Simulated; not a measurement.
# ε₂ of BN: PBE, LDA and r²SCAN compared

BN, hexagonal, space group P6₃mc (No. 186), a = 2.536 Å and c = 4.199 Å. The same cell was run with PBE, LDA and r²SCAN on 12 × 12 × 6 k-points, for independent particles. The plot shows ε₂ for a field across the optic axis.

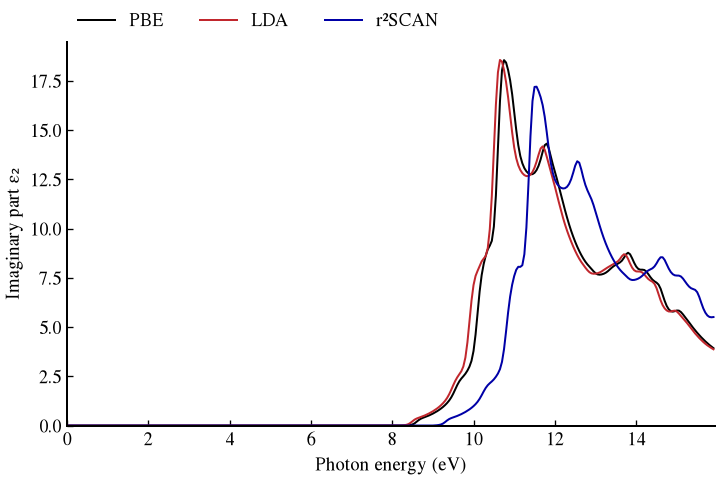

| functional | smallest vertical gap (eV) | ε∞, field across the optic axis | one peak of ε₂ (eV) |
| --- | --- | --- | --- |
| PBE | 8.36 | 4.65 | 10.8 |
| LDA | 8.23 | 4.70 | 10.7 |
| r²SCAN | 9.07 | 4.37 | 11.5 |

r²SCAN opens the widest vertical gap, 9.07 eV, 0.84 eV more than LDA, and has the lowest ε∞. Moved up by 0.90 eV, the curve of LDA stays within 8 % of the tallest peak from that of r²SCAN. Small bumps can be left over from the k-mesh. Excitons are missing, so measured absorption is stronger near its onset. Local fields are left out. With PBE the smallest gap of all, 5.42 eV on the mesh, is indirect; the weak absorption that sets in there needs phonons and is missing here. All of these functionals as a rule give too small a gap.

BN forms this wurtzite structure only under pressure.

Unless a measurement is named, the values are calculated.

Measured cost of the runs behind these results (SCF and optical response, BN, 4 atoms, k-mesh 10×10×5, dense mesh 12×12×6), all on 4 threads of Intel Xeon Platinum 8488C (Sapphire Rapids), shared host:

| level | cutoff | wall time |
| --- | --- | --- |
| PBE | 420 eV | 15 s |
| LDA | 420 eV | 15 s |
| r2SCAN | 500 eV | 17 s |
